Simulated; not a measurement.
# Structure of LaGe₂

LaGe₂, tetragonal, space group I4₁/amd (No. 141), a = 4.246 Å and c = 15.497 Å. Cell and atoms were relaxed with PBEsol.

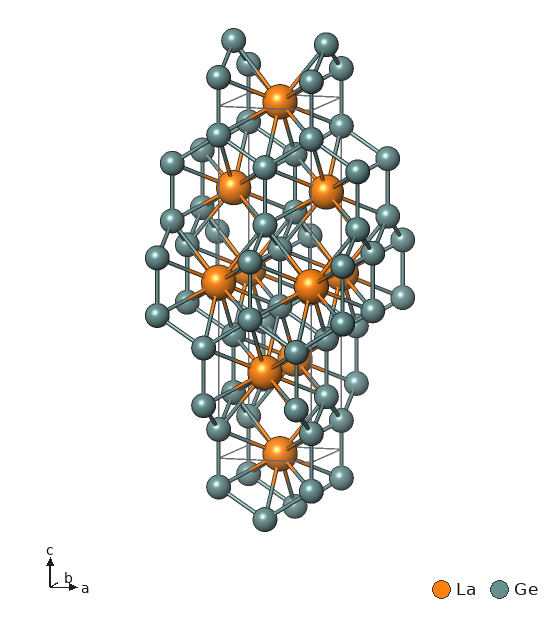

The frame is the conventional cell. Atoms beyond the cell are drawn where they complete the neighbours of those inside.

Around each La lie twelve Ge, 3.26–3.36 Å away. Each Ge is bound to three Ge and six La. The bonds link all atoms into one three-dimensional net.

The conventional cell holds 4 formula units in 279.4 Å³, which makes a density of 6.76 g/cm³. The structure is taken as given: this run doesn't tell whether it is the form that the compound takes at room conditions.

Run time: 94 s on 4 threads of Arm Neoverse V2, shared host (cell relaxation, PBEsol, LaGe2, 6 atoms, k-mesh 13×13×13, cutoff 420 eV).
